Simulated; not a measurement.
# Relaxation around Te on the N site in GaN

Te on the N site in GaN, a crystal with space group P6₃mc: charge state +1, in a supercell of 72 atoms. The atoms were relaxed with r²SCAN.

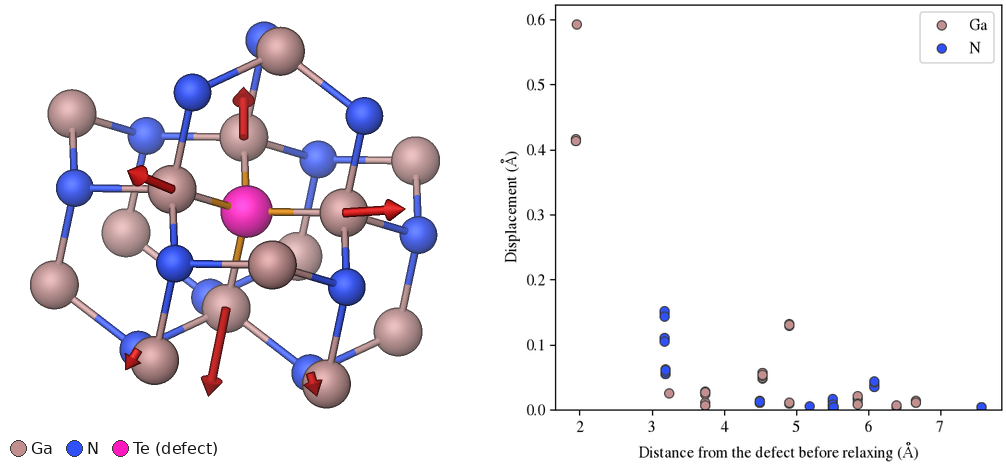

Left: the surroundings of the defect before relaxing, with arrows 3 times as long as the displacements. Right: how far each other atom moves.

The nearest neighbours of the Te atom are four Ga. Their distance from it grows from 1.95 to 2.41 Å on average. Te itself leaves the site's centre by 0.11 Å. The largest displacement of another atom is 0.59 Å; beyond 4.8 Å, half the shortest distance between a defect and its periodic image, no atom moves by more than 0.14 Å.

Measured cost: 3.3 min on 4 threads of Arm Neoverse V2, shared host (relaxation of atoms, r2SCAN, Ga36TeN35, 72 atoms, charge +1, k-mesh 1×1×1, cutoff 500 eV).
